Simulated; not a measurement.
# Li3Mg(010) (Pmm2 bulk, slab 8 Å thick) with one Zr in place of Li in a 2 × 1 cell: relaxation and tunnelling images, part 2 of 2

Aim: relax Li3Mg(010) (Pmm2 bulk, slab 8 Å thick) with one Zr in place of Li in a 2 × 1 cell, then simulate its STM images at several biases.

DFT PBE, scalar-relativistic, plane waves, PAW. The steps go on from the part before.

## Step 3: Densities by energy window

The windows are in eV from the zero of bias; a denser mesh resolves them.

input.yaml reads:

```yaml
crystal:
  lattice:
    - [6.10251046, 0.0, 0.0]
    - [0.0, 5.2769431, 0.0]
    - [0.0, 0.0, 27.5829006994]
  atoms:
    - { symbol: Li, position: [0.25, 0.83600699, 0.3625434507] }
    - { symbol: Li, position: [0.75, 0.83600699, 0.3625434507] }
    - { symbol: Mg, position: [0.0, 0.3427309, 0.3625434507] }
    - { symbol: Mg, position: [0.5, 0.3427309, 0.3625434507] }
    - { symbol: Li, position: [0.0, 0.9945255, 0.4541811502] }
    - { symbol: Li, position: [0.5, 0.9945255, 0.4541811502] }
    - { symbol: Li, position: [0.25, 0.49340361, 0.4541811502] }
    - { symbol: Li, position: [0.75, 0.49340361, 0.4541811502] }
    - { symbol: Li, position: [0.2615227719, 0.8355975907, 0.5342876732] }
    - { symbol: Li, position: [0.7384772281, 0.8355975907, 0.5342876732] }
    - { symbol: Mg, position: [0.0, 0.3317560167, 0.5556852574] }
    - { symbol: Mg, position: [0.5, 0.3381014592, 0.561782759] }
    - { symbol: Zr, position: [0.0, 0.8342763365, 0.6188083345] }
    - { symbol: Li, position: [0.5, 0.8361225306, 0.6274411365] }
    - { symbol: Li, position: [0.2454268245, 0.3345727248, 0.6561718445] }
    - { symbol: Li, position: [0.7545731755, 0.3345727248, 0.6561718445] }
basis:
  ecutwfc: 420.0
  fft_grid_basis: typed
kpoints:
  mp_grid: { grid: [10, 11, 1] }
hamiltonian:
  xc: pbe
scf:
  occupations: { method: gaussian, width: 0.1 }
output:
  forces: true
  eigenvalues: true
  band_densities:
    - { e_range: [-2.0, -1.0] }
    - { e_range: [-1.0, -0.5] }
    - { e_range: [-0.5, -0.25] }
    - { e_range: [-0.25, 0.0] }
    - { e_range: [0.0, 0.25] }
    - { e_range: [0.25, 0.5] }
    - { e_range: [0.5, 1.0] }
    - { e_range: [1.0, 1.5] }
  band_residual_tolerance: 1.0e-05
  write_potential: true
  elf: true
  write_density: true
  volumetric_format: npy
efield:
  axis: 3
  dipole_correction: true
  ramp_width: 0.04
checkpoint:
  read: start.run
  write: ck
  compress: false
  write_wavefunctions: false
  write_every: 100000
```

Started as:

```console
$ dft run input.yaml --threads 2 --pin off --max-ram 4423MiB --backend cpu --events-out ev --progress --plain --runs-dir out
```

The program printed:

```text
Warning: RAYON_NUM_THREADS=2 ignored (pool sized by the plan → 2); use --threads N
Engine: dft, aarch64-unknown-linux-gnu
Pseudopotentials: kind: paw
Pseudopotential: Li, paw, valence charge 3, recommended cutoff 420 eV (normal), Li.paw
Pseudopotential: Mg, paw, valence charge 10, recommended cutoff 420 eV (normal), Mg.paw
Pseudopotential: Zr, paw, valence charge 12, recommended cutoff 420 eV (normal), Zr.paw
Functional definition: PBE
  parameter kappa = 0.804
  parameter beta = 0.06672455060314922
  exchange = pbe_x(kappa = kappa, mu = beta*pi^2/3)
  correlation = pbe_c(beta = beta)
Crystal: 16 atoms, lattice volume = 888.241 Å³
Basis set: ecut = 420 eV, 17361 PW (Γ), exchange–correlation on 90×72×384 points (8 copies of the dense FFT grid, shifted against one another)
Bands: 59, of which v1, the nominal top of the filled ones, is band 43 counted from 1 (42 counted from 0)
Symmetry: 2 space group operations
Space group: Pm (ITA 6), of the structure as read, at distance tolerance 9.6e-5 Å
k-points: 36 of 110 (time reversal used)
Non-local potential: Li, projectors of the file, l = 0: 3, l = 1: 2, l = 2: 1
Non-local potential: Mg, projectors of the file, l = 0: 3, l = 1: 2, l = 2: 1
Non-local potential: Zr, projectors of the file, l = 0: 3, l = 1: 2, l = 2: 2, l = 3: 2
PAW form: soft (Blöchl's): semilocal exchange-correlation on the pseudo side does not see the compensation charge
PAW one-centre angular grid: Li, 110 points (default); XC on 64 Gauss nodes
PAW one-centre angular grid: Mg, 110 points (default); XC on 64 Gauss nodes
PAW one-centre angular grid: Zr, 590 points (default); XC on 64 Gauss nodes
Initial density: read from a saved state, or passed on in memory by an earlier SCF of this step, an earlier step, the calling program or the single point that the run made first
Initial wavefunctions: pseudopotential atomic-orbital guess
Functional: x = pbe(κ = 0.804, μ = 0.2195149727645171), c = pbe(β = 0.06672455060314922)
iter 1 solved again at ethr=1.01e-4 eV; its pass at ethr=3.10e-3 eV (dr2=8.62e-2 eV) is discarded
SCF iter   1: F=—  HF=-14126.389616 eV  |F-HF|=—  |Δ(HF+E_count)|=         —  Δρ=7.03e-4  dr2=8.63e-2  ethr=1.01e-4  p=0.027 e·Å  D=5.52e-3 V/Å  ΔV_dip=-0.15 eV  dr2_dipole=2.67e-2  V_vac-E_F(+/−)=3.55/3.70 eV  ⟨swp⟩=2.3  Hψ=16364  notcnv=0
efield: sawtooth ramp at fractional position 0.9800 (handed on by an earlier solve), width 0.0400; the density the first Hamiltonian is built on has a dipole p = 0.027 e·Å; the dipole correction subtracts the counter field D = 5.52e-3 V/Å, which shifts the + side's vacuum level by -0.15 eV against the − side's; the planar-averaged density in the ramp window peaks in size at 4.4e-7 e/Å³
preconditioner: auto → LDOS  [metal: Δε(μ)=0.005 eV  Ē_g=3.423 eV  σ=0.100 eV  W_gap=0.03  n_scr=104 (ndim 8)  ℏωp=6.0 eV  f_vac=0.552  D(μ)=13.32/eV (n_scr^D=74)  β→1.0]
SCF iter   2: F=—  HF=-14126.386570 eV  |F-HF|=—  |Δ(HF+E_count)|=   3.05e-3  Δρ=2.30e-4  dr2=1.35e-3  ethr=1.01e-4  p=0.029 e·Å  D=5.89e-3 V/Å  ΔV_dip=-0.16 eV  dr2_dipole=2.41e-4  V_vac-E_F(+/−)=3.55/3.71 eV  ⟨swp⟩=1.0  Hψ=2125  notcnv=0
SCF iter   3: F=—  HF=-14126.386690 eV  |F-HF|=—  |Δ(HF+E_count)|=   1.20e-4  Δρ=1.30e-4  dr2=3.32e-4  ethr=1.59e-6  p=0.029 e·Å  D=5.97e-3 V/Å  ΔV_dip=-0.16 eV  dr2_dipole=6.15e-6  V_vac-E_F(+/−)=3.55/3.71 eV  ⟨swp⟩=2.0  Hψ=3141  notcnv=0
SCF iter   4: F=—  HF=-14126.386667 eV  |F-HF|=—  |Δ(HF+E_count)|=   2.31e-5  Δρ=4.63e-5  dr2=4.31e-5  ethr=3.91e-7  p=0.030 e·Å  D=6.11e-3 V/Å  ΔV_dip=-0.17 eV  dr2_dipole=4.34e-6  V_vac-E_F(+/−)=3.55/3.71 eV  ⟨swp⟩=2.0  Hψ=3130  notcnv=0
SCF iter   5: F=—  HF=-14126.386750 eV  |F-HF|=—  |Δ(HF+E_count)|=   8.27e-5  Δρ=1.23e-5  dr2=3.76e-6  ethr=5.07e-8  p=0.030 e·Å  D=6.19e-3 V/Å  ΔV_dip=-0.17 eV  dr2_dipole=6.66e-7  V_vac-E_F(+/−)=3.54/3.72 eV  ⟨swp⟩=2.0  Hψ=2589  notcnv=0
SCF iter   6: F=—  HF=-14126.386751 eV  |F-HF|=—  |Δ(HF+E_count)|=   1.19e-6  Δρ=4.44e-6  dr2=2.75e-7  ethr=4.43e-9  p=0.031 e·Å  D=6.22e-3 V/Å  ΔV_dip=-0.17 eV  dr2_dipole=2.69e-15  V_vac-E_F(+/−)=3.54/3.72 eV  ⟨swp⟩=2.0  Hψ=2324  notcnv=0
SCF iter   7: F=-14126.386751 eV  HF=-14126.386751 eV  |F-HF|=3.49e-8  |Δ(HF+E_count)|=   2.28e-7  Δρ=1.92e-6  dr2=9.20e-8  ethr=1.18e-10  p=0.031 e·Å  D=6.23e-3 V/Å  ΔV_dip=-0.17 eV  dr2_dipole=1.81e-9  V_vac-E_F(+/−)=3.54/3.72 eV  ⟨swp⟩=32.1  Hψ=18914  notcnv=0
SCF 1 converged in 7 iterations: F = -14126.386751 eV  dr2 = 9.20e-8
NSCF: frozen V_eff on 1 k-points
efield: sawtooth ramp at fractional position 0.9800 (kept from the solve that this one continues, or follows in the run), width 0.0400; the density the first Hamiltonian is built on has a dipole p = 0.031 e·Å; the dipole correction subtracts the counter field D = 6.23e-3 V/Å, which shifts the + side's vacuum level by -0.17 eV against the − side's; the planar-averaged density in the ramp window peaks in size at 4.4e-7 e/Å³
WARN: The output density's exchange-correlation potential varies sharply where the density is thin. Do not read a vacuum level from v_tot or v_xc, or from such a field of the output density. On a cell that repeats whose density bears no net charge and no dipole along the vacuum's axis use v_es (v_loc + v_h of the components); under efield.dipole_correction with no amplitude use v_es + v_field, which holds any external_charges[].barrier, or the levels of the report's work_function block, which leave it out; under a non-zero efield.amplitude the vacuum is tilted and has no level; on a cell that repeats and bears such a dipole with no correction it is tilted too, and efield.dipole_correction with no amplitude gives each side of its ramp a level where efield: is served; in a cell that repeats whose density bears a net charge (total_charge, or a fill off its count) it is curved and has none; of a slab under crystal.periodic whose density bears no net charge use v_es, which has a level on each side, short of where the two are joined; of another it falls or rises all the way out and has none; of a slab beside external_charges read slab_vacuum_level instead, which it has where they leave it neutral. The grid or the basis barely resolves most such structure, and the values can differ between equally converged runs; as a rule a tighter scf.convergence.dr2_threshold does not remove it. Where the density itself ripples (under the LDA too) a higher basis.ecutwfc lessens it. The files hold the spikes' plane waves up to the density's cutoff. Files: v_tot_of_output_density and the like, and their columns of v_z.tsv (output.write_potential); v_xc_of_output_density and the like, and their columns of v_comp_z.tsv (output.write_potential_components). Measured: with its Gaussian average of σ = 0.25 Å subtracted twice, the exchange-correlation potential is over 0.1 eV at 2 of the grid points where the equally averaged density (valence and model cores) is under 1e-3 e/Å³, and 0.107 eV at the most among them, at an averaged density of 1.7e-9 e/Å³. The input density's (outcome.potential() and, of a run that writes arrays, v_tot and v_xc) is over 0.1 eV, so measured, at 6 points of its own thin density, 0.111 eV at the most. See output.write_potential in the manual, Limitations
SCF converged after 7 iterations
Free energy (F): -14126.386751 eV
Harris-Foulkes:  -14126.386751 eV  (|F-HF|=3.49e-8)
Internal energy: -14126.320966 eV  (E = F + TS)
E sigma→0 (E₀):  -14126.353858 eV
Entropy (-TS):   -0.065785 eV (-4.112 meV/atom)
Fermi energy:    -1.005416 eV
Dipole field:    D = 0.006252 V/Å  (p = 0.030691 e·Å, saw-weighted, corrected)
Work function:   Φ+ = 3.5438 eV   Φ− = 3.7163 eV
Levels:          The Fermi level and band energies are counted from a zero that moves with the ramp; work functions are not
--- Per-component energies (eV) ---
  E_band       = -3040.399817
  E_kinetic    = 859.952234
  E_local      = -46895.698980  (includes V_loc(G=0)·N_el)
  E_nonlocal   = 100.433641
  E_hartree    = 21851.200541
  E_xc         = -380.830686
  E_vxc        = -473.087788  (∫ρ·V_xc dr)
  E_paw        = -4356.356413  (= ΣΔE_a)
  E_vpaw       = -334.407729  (= ΣTr[D̂ρ^β])
  E_aug_tail   = 0.000159  (compensation charges beyond the density's cutoff)
  E_efield     = 0.000096  (sawtooth field / dipole correction)
  E_vefield    = -0.000112  (∫n·V_field dr)
  E_ewald      = 14694.978444
  E_smearing   = -0.065785  (= −TS)
  E_closure    = 0.000000  (closes the sum)
  Σ components = -14126.386751   (vs F -14126.386751, Δ=0.00e0)
--- Forces (eV/Å), atoms counted from 1 ---
  atom   1  Li    -0.04072694     0.05014544     0.04319360
  atom   2  Li     0.04072694     0.05014544     0.04319360
  atom   3  Mg     0.00000000    -0.04668848     0.10954097
  atom   4  Mg     0.00000000    -0.05851782     0.06305871
  atom   5  Li     0.00000000     0.02245743    -0.07991019
  atom   6  Li     0.00000000     0.14384106    -0.28801098
  atom   7  Li     0.01860280    -0.06711284     0.07165025
  atom   8  Li    -0.01860280    -0.06711284     0.07165025
  atom   9  Li     0.01280638    -0.01420962     0.01464478
  atom  10  Li    -0.01280638    -0.01420962     0.01464478
  atom  11  Mg     0.00000000     0.02644463    -0.00846189
  atom  12  Mg     0.00000000    -0.00986771    -0.00519114
  atom  13  Zr     0.00000000    -0.01381866    -0.00398834
  atom  14  Li     0.00000000    -0.00847523    -0.02011159
  atom  15  Li     0.00133189     0.00348222    -0.01297755
  atom  16  Li    -0.00133189     0.00348222    -0.01297755
  max |Σ_I F_I| component: 5.23e-5 eV/Å
--- Band table (eV; the first three rows and the last of 36) ---
  k-point 0: bands = ["-77.1028", "-77.0700", "-76.9958", "-76.5672", "-50.4883", "-47.6656", "-47.6594", "-47.6242", "-47.6179", "-47.5421", "-47.5164", "-47.4924", "-47.4873", "-47.0602", "-47.0526", "-47.0397", "-43.8858", "-43.8517", "-43.8400", "-43.8300", "-43.8269", "-43.8129", "-43.7695", "-43.7473", "-43.7350", "-43.3350", "-43.3282", "-43.2993", "-28.5669", "-28.4958", "-28.4327", "-5.6687", "-5.2438", "-3.5138", "-2.5846", "-2.0625", "-1.9756", "-1.9552", "-1.6035", "-1.5401", "-1.4854", "-1.0968", "-1.0067", "-0.6353", "-0.5127", "-0.5100", "-0.4244", "-0.2867", "-0.0930", "0.1824", "0.9230", "1.2706", "1.4477", "1.5989", "1.7362", "2.1140", "2.4473", "2.4982", "2.6782"]
  k-point 1: bands = ["-77.1028", "-77.0700", "-76.9958", "-76.5672", "-50.4883", "-47.6656", "-47.6594", "-47.6242", "-47.6179", "-47.5420", "-47.5163", "-47.4924", "-47.4873", "-47.0603", "-47.0526", "-47.0397", "-43.8858", "-43.8517", "-43.8400", "-43.8300", "-43.8269", "-43.8129", "-43.7695", "-43.7473", "-43.7350", "-43.3350", "-43.3282", "-43.2993", "-28.5669", "-28.4958", "-28.4328", "-5.6337", "-5.2132", "-3.4795", "-2.5424", "-2.1363", "-1.9472", "-1.9465", "-1.8044", "-1.5309", "-1.4385", "-1.2691", "-1.0132", "-0.6664", "-0.6345", "-0.4711", "-0.3073", "-0.2248", "-0.0976", "0.2950", "0.8810", "1.1632", "1.4557", "1.6235", "1.8600", "2.1530", "2.2536", "2.3939", "2.4391"]
  k-point 2: bands = ["-77.1028", "-77.0700", "-76.9958", "-76.5672", "-50.4883", "-47.6656", "-47.6594", "-47.6242", "-47.6179", "-47.5419", "-47.5162", "-47.4927", "-47.4873", "-47.0603", "-47.0526", "-47.0397", "-43.8858", "-43.8517", "-43.8400", "-43.8300", "-43.8269", "-43.8129", "-43.7695", "-43.7473", "-43.7350", "-43.3350", "-43.3282", "-43.2993", "-28.5668", "-28.4958", "-28.4332", "-5.5313", "-5.1240", "-3.3813", "-2.5441", "-2.4130", "-1.9336", "-1.9245", "-1.7950", "-1.7861", "-1.5013", "-1.2046", "-1.0452", "-0.7115", "-0.7072", "-0.4435", "-0.4081", "-0.1885", "-0.1101", "0.4975", "0.7205", "1.1393", "1.1584", "1.5949", "1.8945", "2.0081", "2.2742", "2.3416", "2.3446"]
  k-point 35: bands = ["-77.1028", "-77.0700", "-76.9958", "-76.5672", "-50.4883", "-47.6625", "-47.6625", "-47.6217", "-47.6204", "-47.5412", "-47.5162", "-47.4904", "-47.4904", "-47.0585", "-47.0544", "-47.0397", "-43.8858", "-43.8517", "-43.8382", "-43.8300", "-43.8265", "-43.8129", "-43.7696", "-43.7473", "-43.7368", "-43.3354", "-43.3282", "-43.2992", "-28.5667", "-28.4954", "-28.4343", "-4.1437", "-4.0962", "-3.7811", "-3.7111", "-3.1087", "-2.8646", "-2.4758", "-2.3055", "-1.9099", "-1.7696", "-1.4550", "-1.1890", "-1.0746", "-0.9837", "-0.4954", "-0.3261", "-0.2447", "0.2068", "0.3848", "0.3974", "0.6996", "1.1678", "1.4951", "1.9610", "1.9835", "2.6046", "2.6220", "3.3593"]
--- Band densities, each state counted as filled ---
  window                                       electrons  max residual (eV)  cut levels
  e_range: [-2, -1]                             5.163636             3.0e-9           0
  e_range: [-1, -0.5]                           4.527273             3.3e-9           0
  e_range: [-0.5, -0.25]                        2.672727             3.5e-9           0
  e_range: [-0.25, 0]                           2.690909             6.0e-9           0
  e_range: [0, 0.25]                            2.890909             4.9e-6           0
  e_range: [0.25, 0.5]                          2.472727             3.2e-6           0
  e_range: [0.5, 1]                             6.127273             3.1e-6           0
  e_range: [1, 1.5]                             3.981818             3.5e-6           0
```

It took 2.2 min on 2 threads of Arm Neoverse V2, shared host; peak memory 1.8 GiB.

From the log: work function 3.54 eV (top face), 3.72 eV (bottom face); dipole along +c 0.031 e·Å per cell.

band_densities.tsv:

```
# window	n_electrons	max_residual_ev	n_cut_levels
# fermi_ev = -1.005416
# range_zeros_ev = -1.005416
# range_zeros_ev: from where a range's energies are measured, in spin up and in spin down where the run solves two channels
e_range_-2_-1	5.163636	3.011e-9	0
e_range_-1_-0.5	4.527273	3.340e-9	0
e_range_-0.5_-0.25	2.672727	3.508e-9	0
e_range_-0.25_0	2.690909	5.971e-9	0
e_range_0_0.25	2.890909	4.925e-6	0
e_range_0.25_0.5	2.472727	3.220e-6	0
e_range_0.5_1	6.127273	3.148e-6	0
e_range_1_1.5	3.981818	3.455e-6	0
```

## Step 4: Tersoff–Hamann images

Tersoff–Hamann simulation (s-wave tip); biases are sample biases.

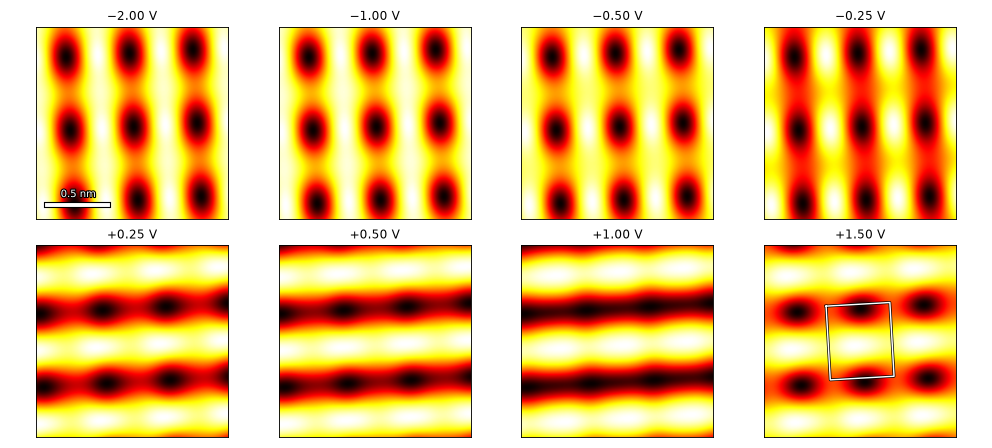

Constant-current images of Li3Mg(010) (Pmm2 bulk, slab 8 Å thick) with one Zr in place of Li in a 2 × 1 cell at 8 sample biases, each on its own colour scale; the last shows the surface cell.

> How do the images change with bias?

```tsv
bias	set point (e/Å³)	corrugation	brightest over
−2.00 V	8.3 × 10⁻⁵	21 pm	Mg atoms about 2.8 Å below slab's top atoms and Mg atoms about 2.6 Å below slab's top atoms
−1.00 V	7.4 × 10⁻⁵	23 pm	Mg atoms about 2.8 Å below slab's top atoms and Mg atoms about 2.6 Å below slab's top atoms
−0.50 V	5.3 × 10⁻⁵	24 pm	Mg atoms about 2.8 Å below slab's top atoms
−0.25 V	3.5 × 10⁻⁵	19 pm	Mg atoms about 2.8 Å below slab's top atoms
+0.25 V	2.9 × 10⁻⁵	31 pm	Mg atoms about 2.8 Å below slab's top atoms
+0.50 V	6.1 × 10⁻⁵	38 pm	Mg atoms about 2.8 Å below slab's top atoms
+1.00 V	1.4 × 10⁻⁴	43 pm	Zr dopant
+1.50 V	2.1 × 10⁻⁴	42 pm	Zr dopant
```

The slab has states at the Fermi level, though not all of them need reach the top face. Its work function (top face) is 3.54 eV.

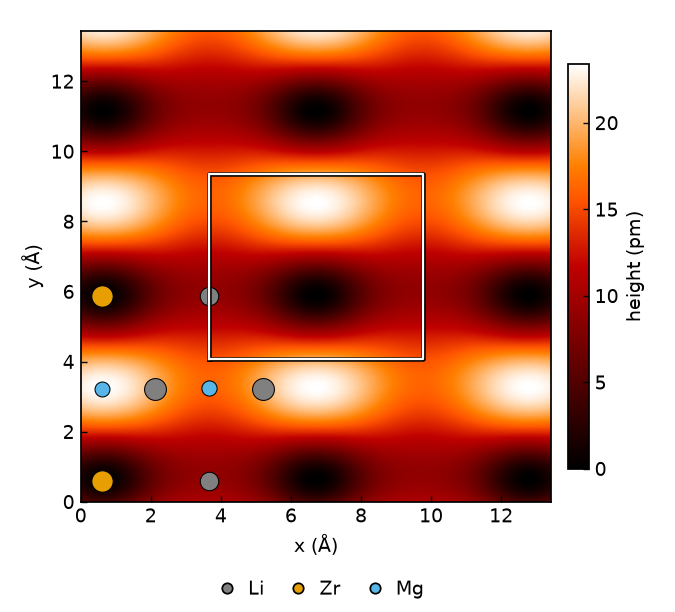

Constant-current image at a set point of 8.9 × 10⁻⁵ e/Å³, bias −0.25 V (filled states); exposed atoms are drawn over one corner and one cell is outlined.

The brightest spots lie over the Mg atoms about 2.8 Å below the slab's top atoms; the darkest points are over the Zr dopant. The corrugation is 23 pm at a mean tip height of 3.5 Å.

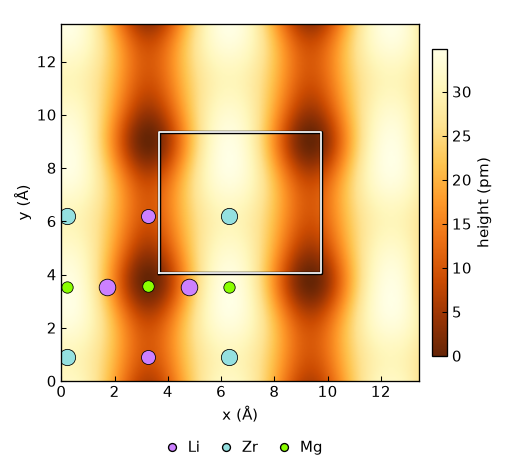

Constant-current image at a set point of 7.5 × 10⁻⁵ e/Å³, bias +0.25 V (empty states); exposed atoms are drawn over one corner and one cell is outlined.

The brightest spots lie over the Mg atoms about 2.8 Å below the slab's top atoms; the darkest points are over the Mg atoms about 2.6 Å below the slab's top atoms. The corrugation is 35 pm at a mean tip height of 3.5 Å.

## Step 5: Decay, spin and depth

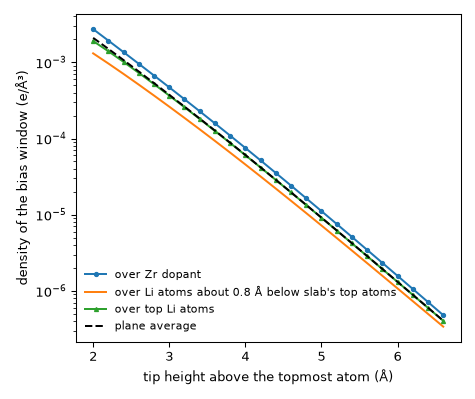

Approach curves over Li3Mg(010) (Pmm2 bulk, slab 8 Å thick) with one Zr in place of Li in a 2 × 1 cell at a sample bias of +0.50 V.

> How fast does the current decay, and what apparent barrier height does that imply?

Near 4 Å the plane average falls as exp(−1.86 z/Å), a factor of 6.4 per ångström, which gives an apparent barrier of 3.3 eV (0.952 eV Å² times the slope squared). The vacuum level lies 3.54 eV above zero bias. The two are close, as expected where zone-centre states near the Fermi level carry the current.

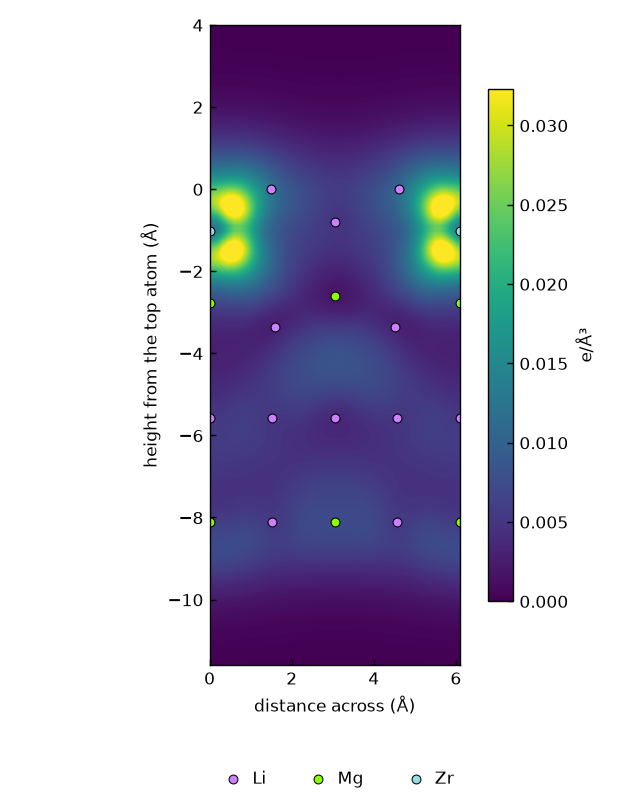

Density of all states between 0.00 and +0.25 eV from the Fermi level in Li3Mg(010) (Pmm2 bulk, slab 8 Å thick) with one Zr in place of Li in a 2 × 1 cell: side view, averaged along the second cell vector.

The density is that of the smooth PAW orbitals, smoothed near the nuclei.

> How is this energy window spread over the atomic planes?

The window holds 2.9 states per cell. Shares by plane, top to bottom: Li2 22 %, LiZr 27 %, Li2Mg2 16 %, Li4 15 %, Li2Mg2 20 %. 

## Step 6: Results

What follows sums up all 2 parts.

```
                            quantity         value
             work function, top face       3.54 eV
         gap of the slab on its mesh  none (metal)
corrugation at −0.25 V, tip 3.5 Å up         23 pm
corrugation at +0.25 V, tip 3.5 Å up         35 pm
```

**Reading.** At −0.25 V the brightest spots lie over the Mg atoms about 2.8 Å below the slab's top atoms; the darkest points are over the Zr dopant. At +0.25 V the brightest spots lie over the Mg atoms about 2.8 Å below the slab's top atoms; the darkest points are over the Mg atoms about 2.6 Å below the slab's top atoms. A real tip's own states and forces would change the contrast.
